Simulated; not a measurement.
Run report: BSiH$_{5}$O$_{3}$, geometry relaxation (part 1 of 2)

- system: BSiH$_{5}$O$_{3}$, SMILES OB(O)O[SiH3]
- method: RKS PBE-D4/def2-SVP

The geometry: force-field start. Figures and captions count atoms from 1; the log counts them from 0 in places.

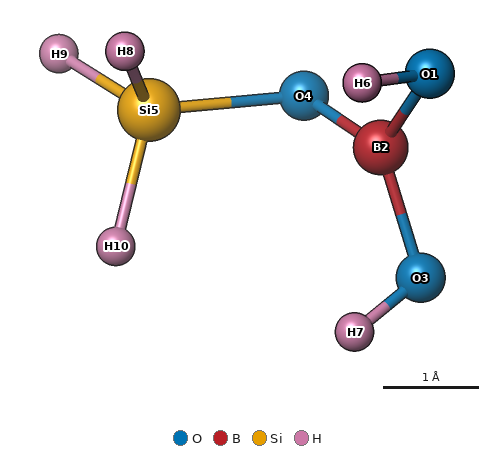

*The starting structure (ball-and-stick view, seen at a tilt; atoms are numbered from 1 in the order of the input).*

Bond lengths as drawn: B–O 1.41 to 1.44 Å, H–O 1.00 to 1.06 Å, H–Si 1.45 to 1.52 Å and O–Si 1.72 Å.

Input:
```yaml
crystal:
  periodic: [false, false, false]
  atoms:
    - {symbol: O, position_ang: [-0.723300, -0.481300, -1.933100]}
    - {symbol: B, position_ang: [0.278100, -0.623300, -0.949700]}
    - {symbol: O, position_ang: [1.633500, -0.296000, -1.302500]}
    - {symbol: O, position_ang: [0.042500, -1.220100, 0.340900]}
    - {symbol: Si, position_ang: [-0.390700, 0.064700, 1.392900]}
    - {symbol: H, position_ang: [-1.109400, 0.497400, -1.789400]}
    - {symbol: H, position_ang: [1.807300, 0.648300, -1.006200]}
    - {symbol: H, position_ang: [-1.513800, 0.847500, 0.907000]}
    - {symbol: H, position_ang: [-0.715300, -0.452300, 2.780100]}
    - {symbol: H, position_ang: [0.774200, 0.964100, 1.562900]}
basis:
  gaussian: {orbitals: def2-SVP}
hamiltonian: {xc: pbe, dispersion: d4}
relax: {f_tol: 0.03, max_steps: 200}
```

Run on 4 threads of Arm Neoverse V1, 23 GiB of memory available, shared host.

Run as:
```bash
dft run in.yaml --threads 4 --pin off --events-out ev --progress --plain --max-ram 10444MiB
```

What the program printed:
```
Functional definition: PBE
  name "PBE"
  cite "Perdew, Burke & Ernzerhof, Phys. Rev. Lett. 77, 3865 (1996) doi:10.1103/PhysRevLett.77.3865"
  parent pbe
  parameter kappa = 0.804
  parameter beta = 0.06672455060314922
  exchange = pbe_x(kappa = kappa, mu = beta*pi^2/3)
  correlation = pbe_c(beta = beta)
1069 factors; their error is unknown
mean field evaluation 1: about -14749.0631 eV, gradient 8.0e1 eV
mean field evaluation 2: about -14699.7655 eV, gradient 1.7e2 eV
mean field evaluation 4: about -14759.7028 eV, gradient 1.9e1 eV
mean field evaluation 8: about -14760.3295 eV, gradient 8.4e-2 eV
mean field evaluation 16: about -14760.2812 eV, gradient 6.1e-5 eV
mean field -14760.28118217 eV, -542.4303285668 hartree, gradient 6.1e-5 eV, S^2 0.000000; 0 other end points of the search recorded, 0 dependent functions left out
the calculation of the forces begins
reference -14760.28121753 eV, -542.4303298663 hartree; 24, 24 occupied and 75, 75 virtual orbitals, 1069 factors
relax step   1: F+E_penalty+E_count = -14760.46787786 eV  Δ(F+E_penalty+E_count) = +0.000e0 eV  max|allowed force component| = 2.931e0 eV/Å  Δτ_max = 0.0000 Å  (27 SCF iters, accepted)
these checks for a lower state are left out or cut short: starts, cluster_reference, orbital_swaps, neighbouring_geometries, increment
1069 factors; their error is unknown
mean field -14760.66892987 eV, -542.4445780320 hartree, gradient 1.0e-5 eV, S^2 0.000000; 0 other end points of the search recorded, 0 dependent functions left out
[... from here on the field's lines of each further geometry are left out, up to the last ...]
relax step   2: F+E_penalty+E_count = -14760.85502431 eV  Δ(F+E_penalty+E_count) = -3.871e-1 eV  max|allowed force component| = 1.256e0 eV/Å  Δτ_max = 0.0811 Å  (30 SCF iters, accepted)
relax step   3: F+E_penalty+E_count = -14761.09277554 eV  Δ(F+E_penalty+E_count) = -2.378e-1 eV  max|allowed force component| = 9.586e-1 eV/Å  Δτ_max = 0.2000 Å  (35 SCF iters, accepted)
relax step   4: F+E_penalty+E_count = -14761.28178864 eV  Δ(F+E_penalty+E_count) = -1.890e-1 eV  max|allowed force component| = 2.182e0 eV/Å  Δτ_max = 0.1933 Å  (35 SCF iters, accepted)
relax step   5: F+E_penalty+E_count = -14761.61038504 eV  Δ(F+E_penalty+E_count) = -3.286e-1 eV  max|allowed force component| = 1.301e0 eV/Å  Δτ_max = 0.1999 Å  (35 SCF iters, accepted)
relax step   6: F+E_penalty+E_count = -14761.81429166 eV  Δ(F+E_penalty+E_count) = -2.039e-1 eV  max|allowed force component| = 7.896e-1 eV/Å  Δτ_max = 0.2000 Å  (36 SCF iters, accepted)
relax step   7: F+E_penalty+E_count = -14761.98895886 eV  Δ(F+E_penalty+E_count) = -1.747e-1 eV  max|allowed force component| = 3.732e-1 eV/Å  Δτ_max = 0.2000 Å  (34 SCF iters, accepted)
relax step   8: F+E_penalty+E_count = -14762.06303496 eV  Δ(F+E_penalty+E_count) = -7.408e-2 eV  max|allowed force component| = 3.038e-1 eV/Å  Δτ_max = 0.2000 Å  (28 SCF iters, accepted)
relax step   9: F+E_penalty+E_count = -14762.12433269 eV  Δ(F+E_penalty+E_count) = -6.130e-2 eV  max|allowed force component| = 2.034e-1 eV/Å  Δτ_max = 0.2000 Å  (33 SCF iters, accepted)
relax step  10: F+E_penalty+E_count = -14762.16512102 eV  Δ(F+E_penalty+E_count) = -4.079e-2 eV  max|allowed force component| = 2.098e-1 eV/Å  Δτ_max = 0.2000 Å  (32 SCF iters, accepted)
relax step  11: F+E_penalty+E_count = -14762.16650020 eV  Δ(F+E_penalty+E_count) = -1.379e-3 eV  max|allowed force component| = 4.403e-1 eV/Å  Δτ_max = 0.2000 Å  (33 SCF iters, accepted)
relax step  12: F+E_penalty+E_count = -14762.18819176 eV  Δ(F+E_penalty+E_count) = -2.169e-2 eV  max|allowed force component| = 3.381e-2 eV/Å  Δτ_max = 0.1091 Å  (27 SCF iters, accepted)
relax step  13: F+E_penalty+E_count = -14762.19135687 eV  Δ(F+E_penalty+E_count) = -3.165e-3 eV  max|allowed force component| = 1.125e-2 eV/Å  Δτ_max = 0.0840 Å  (27 SCF iters, accepted)
relax step  14: F+E_penalty+E_count = -14762.19123275 eV  Δ(F+E_penalty+E_count) = +1.241e-4 eV  max|allowed force component| = 2.638e-1 eV/Å  Δτ_max = 0.1955 Å  (28 SCF iters, rejected (line search))
relax step  15: F+E_penalty+E_count = -14762.19471939 eV  Δ(F+E_penalty+E_count) = -3.363e-3 eV  max|allowed force component| = 4.612e-2 eV/Å  Δτ_max = 0.0938 Å  (27 SCF iters, accepted)
relax step  16: F+E_penalty+E_count = -14762.19699207 eV  Δ(F+E_penalty+E_count) = -2.273e-3 eV  max|allowed force component| = 1.291e-1 eV/Å  Δτ_max = 0.0975 Å  (27 SCF iters, accepted)
relax step  17: F+E_penalty+E_count = -14762.19654422 eV  Δ(F+E_penalty+E_count) = +4.478e-4 eV  max|allowed force component| = 1.950e-1 eV/Å  Δτ_max = 0.1077 Å  (27 SCF iters, rejected (line search))
relax step  18: F+E_penalty+E_count = -14762.19916053 eV  Δ(F+E_penalty+E_count) = -2.168e-3 eV  max|allowed force component| = 1.217e-1 eV/Å  Δτ_max = 0.0539 Å  (27 SCF iters, accepted)
relax step  19: F+E_penalty+E_count = -14762.20367903 eV  Δ(F+E_penalty+E_count) = -4.519e-3 eV  max|allowed force component| = 3.451e-2 eV/Å  Δτ_max = 0.0750 Å  (28 SCF iters, accepted)
relax step  20: F+E_penalty+E_count = -14762.20631470 eV  Δ(F+E_penalty+E_count) = -2.636e-3 eV  max|allowed force component| = 1.029e-1 eV/Å  Δτ_max = 0.1099 Å  (27 SCF iters, accepted)
relax step  21: F+E_penalty+E_count = -14762.20751094 eV  Δ(F+E_penalty+E_count) = -1.196e-3 eV  max|allowed force component| = 8.239e-2 eV/Å  Δτ_max = 0.0505 Å  (27 SCF iters, accepted)
relax step  22: F+E_penalty+E_count = -14762.20893661 eV  Δ(F+E_penalty+E_count) = -1.426e-3 eV  max|allowed force component| = 6.351e-2 eV/Å  Δτ_max = 0.0685 Å  (28 SCF iters, accepted)
relax step  23: F+E_penalty+E_count = -14762.20953357 eV  Δ(F+E_penalty+E_count) = -5.970e-4 eV  max|allowed force component| = 3.821e-2 eV/Å  Δτ_max = 0.0551 Å  (28 SCF iters, accepted)
the calculation of the forces begins
reference -14762.02924009 eV, -542.4945685104 hartree; 24, 24 occupied and 75, 75 virtual orbitals, 1069 factors
relax step  24: F+E_penalty+E_count = -14762.20972015 eV  Δ(F+E_penalty+E_count) = -1.866e-4 eV  max|allowed force component| = 1.061e-2 eV/Å  Δτ_max = 0.0138 Å  (29 SCF iters, accepted)
1069 factors; their error is unknown
mean field evaluation 192: about -14762.0741 eV, gradient 1.3e0 eV
```

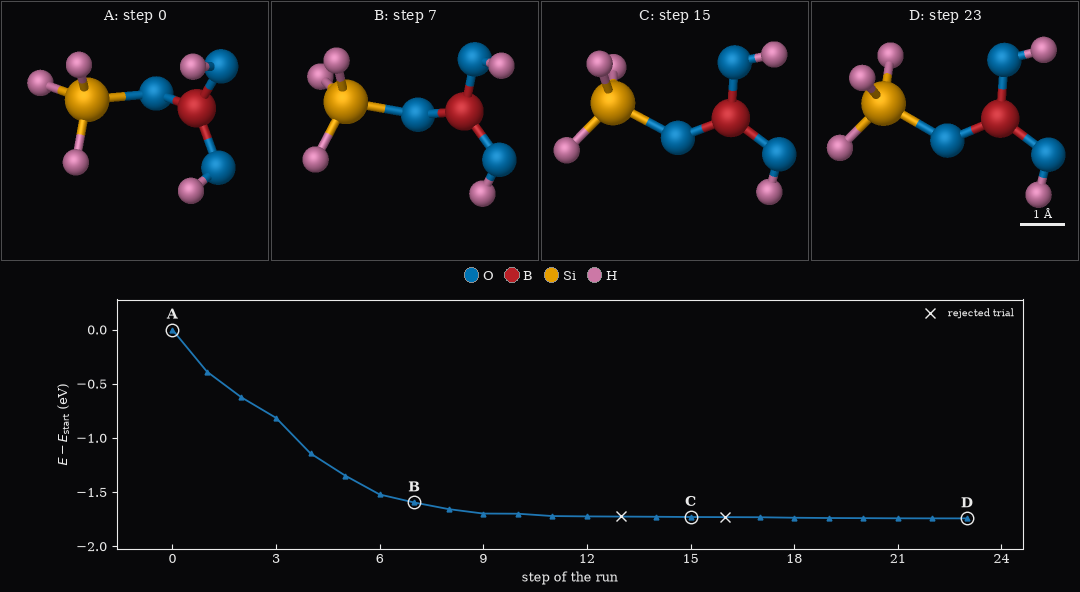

*Frames of the relaxation (ball-and-stick view, seen at a tilt) above the curves, on which the letters mark them (the first geometry is step 0 here and step 1 in the log).*

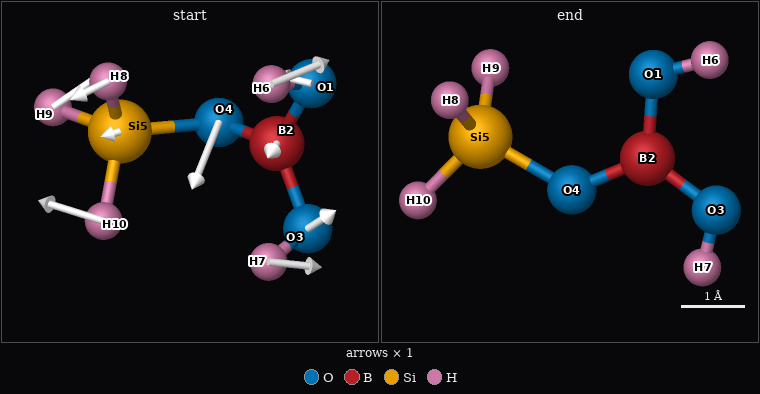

*Before (left) and after (right) the relaxation, at one scale (ball-and-stick view, seen at a tilt). The white arrows give the displacements, at true length.*

The largest move after the best rigid fit is that of O4, 1.50 Å. Largest moves by element: O 1.50 Å, H 1.33 Å, B 0.46 Å, Si 0.33 Å. Distances before and after: O1–H6 1.062 → 0.973 Å, B2–O3 1.438 → 1.375 Å, B2–O4 1.441 → 1.379 Å, Si5–H8 1.453 → 1.503 Å. Among the angles that change: B2–O4–Si5 106.3° → 127.5°, B2–O1–H6 104.9° → 111.4°, O1–B2–O4 123.4° → 119.3°. The energy falls by 1.742 eV in 23 geometry steps. Largest force component: 2.9 eV/Å at the start, 0.011 eV/Å at the end. The line search rejected the trial steps at points 13, 16 (counted from 0) and went back. (Atoms are counted from 1 in the order of the input.)

```
mean field -14762.02920429 eV, -542.4945671948 hartree, gradient 1.1e-5 eV, S^2 0.000000; 1 other end points of the search recorded, 0 dependent functions left out
the calculation of the forces begins
reference -14762.02924009 eV, -542.4945685104 hartree; 24, 24 occupied and 75, 75 virtual orbitals, 1069 factors
Total energy: -14762.20975595 eV, -542.5012023459 hartree
Atom 0 at    -0.917449    -0.505494    -1.318511 Å, force     0.003836     0.002653    -0.000145 eV/Å
Atom 1 at     0.375103    -0.197467    -0.968643 Å, force    -0.004268    -0.005565     0.002190 eV/Å
Atom 2 at     1.379715    -0.267711    -1.904369 Å, force     0.008513     0.000641    -0.004396 eV/Å
Atom 3 at     0.651182     0.180953     0.328528 Å, force    -0.008542     0.005858     0.010613 eV/Å
Atom 4 at    -0.440531     0.337793     1.610882 Å, force     0.000705    -0.002919    -0.002179 eV/Å
Atom 5 at    -0.981932    -0.755779    -2.256717 Å, force     0.002284     0.000585     0.001131 eV/Å
Atom 6 at     2.234291    -0.021457    -1.508047 Å, force    -0.010252    -0.001884    -0.000047 eV/Å
Atom 7 at    -1.489845     1.368903     1.303131 Å, force     0.001053     0.000975    -0.002747 eV/Å
Atom 8 at    -1.097169    -0.977260     1.925363 Å, force     0.003268     0.000248    -0.003176 eV/Å
Atom 9 at     0.369734     0.786520     2.791283 Å, force     0.003402    -0.000591    -0.001242 eV/Å
Dipole moment:     0.111495    -0.007935    -0.111524 e Å
```

Trajectory as extended XYZ (Å, eV, eV/Å), 24 frames, from step=1 to step=24:
```
10
Properties=species:S:1:pos:R:3:forces:R:3 step=1 energy=-14760.46788
O    -0.7233   -0.4813   -1.9331   -0.7174   2.8558   1.5680
B     0.2781   -0.6233   -0.9497    1.2402  -0.7588  -0.4174
O     1.6335   -0.2960   -1.3025   -1.3447   1.1197   0.9693
O     0.0425   -1.2201    0.3409   -0.3628   1.6765  -1.1468
Si   -0.3907    0.0647    1.3929    0.6411  -1.3940   1.0275
H    -1.1094    0.4974   -1.7894    0.9459  -2.9306  -0.6672
H     1.8073    0.6483   -1.0062    0.0470  -1.3310  -0.4224
H    -1.5138    0.8475    0.9070   -0.7967   0.4731  -0.4930
H    -0.7153   -0.4523    2.7801   -0.0166  -0.0784  -0.3407
H     0.7742    0.9641    1.5629    0.3639   0.3677  -0.0771
10
Properties=species:S:1:pos:R:3:forces:R:3 step=2 energy=-14760.85502
O    -0.7412   -0.4823   -1.9118   -0.1267   1.2302   0.7748
B     0.2853   -0.6046   -0.9688    0.6345  -0.5413  -0.1597
O     1.6202   -0.2977   -1.3188   -0.9022   0.5956   0.3768
O     0.0282   -1.1440    0.3174   -0.1461   1.1527  -0.4094
Si   -0.3751    0.0793    1.4413    0.1655  -0.7957   0.1033
H    -1.1152    0.4454   -1.8397    0.3298  -1.2564  -0.3555
H     1.8548    0.6011   -0.9888    0.1353  -0.6658  -0.1434
H    -1.5352    0.8620    0.9303   -0.2618   0.1835  -0.1007
H    -0.7264   -0.5323    2.7727    0.0963   0.0239  -0.1673
H     0.7877    1.0221    1.5691    0.0754   0.0733   0.0811
10
Properties=species:S:1:pos:R:3:forces:R:3 step=3 energy=-14761.09278
O    -0.7839   -0.5415   -1.9242   -0.0509   0.9496   0.6200
B     0.2673   -0.5603   -1.0067    0.4228  -0.8385  -0.2242
O     1.5780   -0.2786   -1.4144   -0.7623   0.9452   0.1484
O     0.0545   -1.0396    0.3033   -0.0950   0.9586  -0.3356
Si   -0.3696    0.1084    1.4731   -0.0392  -0.4567   0.3455
H    -1.0999    0.3936   -2.0323    0.3134  -0.9241  -0.2676
H     1.9292    0.4847   -0.9018    0.1996  -0.7159  -0.0242
H    -1.5743    0.8942    1.0489   -0.0958   0.0684  -0.1035
H    -0.6754   -0.5998    2.7650    0.0642   0.0288  -0.1150
H     0.7571    1.0880    1.6919    0.0433  -0.0155  -0.0438
10
Properties=species:S:1:pos:R:3:forces:R:3 step=4 energy=-14761.28179
O    -0.8400   -0.5832   -1.9043    0.0121   0.9244   0.2751
B     0.2605   -0.5484   -1.0519   -0.1490  -0.3763  -0.0168
O     1.5227   -0.2204   -1.5148    0.7754   2.1815   1.8501
O     0.0901   -0.9351    0.2838    0.0881   0.5062  -0.0954
Si   -0.3605    0.1325    1.5037   -0.2685  -0.0288   0.2157
H    -1.0855    0.3423   -2.1669    0.3749  -0.9722  -0.1573
H     1.9986    0.3575   -0.7739   -1.0254  -2.0047  -1.9100
H    -1.6045    0.9194    1.1110    0.2140  -0.1455   0.0357
H    -0.6411   -0.6669    2.7521    0.0876   0.1173  -0.1467
H     0.7428    1.1513    1.7641   -0.1091  -0.2018  -0.0504
10
Properties=species:S:1:pos:R:3:forces:R:3 step=5 energy=-14761.61038
O    -0.9054   -0.5870   -1.8085    0.0140   0.9789   0.1311
B     0.2298   -0.5203   -1.0210    0.0904  -0.4077  -0.0273
O     1.4391   -0.1286   -1.5675    0.3902   1.3005   1.2123
O     0.1643   -0.9041    0.3203    0.0156   0.2166  -0.2551
Si   -0.3523    0.1283    1.5384   -0.1915   0.0665   0.1816
H    -0.9674    0.2659   -2.3089    0.1455  -0.9383  -0.0723
H     1.9683    0.3407   -0.8411   -0.5607  -1.1019  -1.1698
H    -1.5502    0.9326    1.0685    0.1362  -0.0942   0.0837
H    -0.7073   -0.6806    2.7575    0.0632   0.0672  -0.1070
H     0.7643    1.1022    1.8653   -0.1030  -0.0877   0.0228
10
Properties=species:S:1:pos:R:3:forces:R:3 step=6 energy=-14761.81429
O    -0.9235   -0.5536   -1.7940   -0.0810   0.7702  -0.1132
B     0.2192   -0.4799   -1.0333    0.1777  -0.2427   0.1664
O     1.4208   -0.1159   -1.6131    0.2338   0.7896   0.7556
O     0.1679   -0.8187    0.3202    0.0017   0.2289  -0.2376
Si   -0.3669    0.1481    1.5868   -0.0841  -0.0340   0.0923
H    -0.9105    0.1645   -2.4716    0.1197  -0.7659   0.1358
H     2.0162    0.2634   -0.9097   -0.4121  -0.6650  -0.7197
H    -1.5834    0.9472    1.1770    0.0851  -0.0625   0.0324
H    -0.6890   -0.7225    2.7707    0.0330   0.0324  -0.1016
H     0.7323    1.1163    1.9700   -0.0737  -0.0509  -0.0105
10
Properties=species:S:1:pos:R:3:forces:R:3 step=7 energy=-14761.98896
O    -0.9587   -0.4679   -1.6986   -0.0038   0.3487  -0.1522
B     0.2364   -0.4286   -1.0277    0.0038   0.0643   0.2712
O     1.3993   -0.0771   -1.6794    0.1404   0.1984   0.2921
O     0.2525   -0.7245    0.3314    0.0996   0.0711  -0.1477
Si   -0.3795    0.1610    1.6118   -0.0796  -0.0025   0.0206
H    -0.9069    0.0653   -2.5180    0.0494  -0.3732   0.0668
H     2.0988    0.1159   -1.0165   -0.2263  -0.2345  -0.3323
H    -1.6025    0.9257    1.1701    0.0379  -0.0434   0.0464
H    -0.7137   -0.7708    2.7416    0.0114   0.0033  -0.0625
H     0.6574    1.1502    2.0882   -0.0328  -0.0322  -0.0025
```

Time and hardware: the run behind this (10 atoms in its input) needed 25 s (wall time) on 4 threads of Arm Neoverse V1. The machine was shared, and the program was a development build.
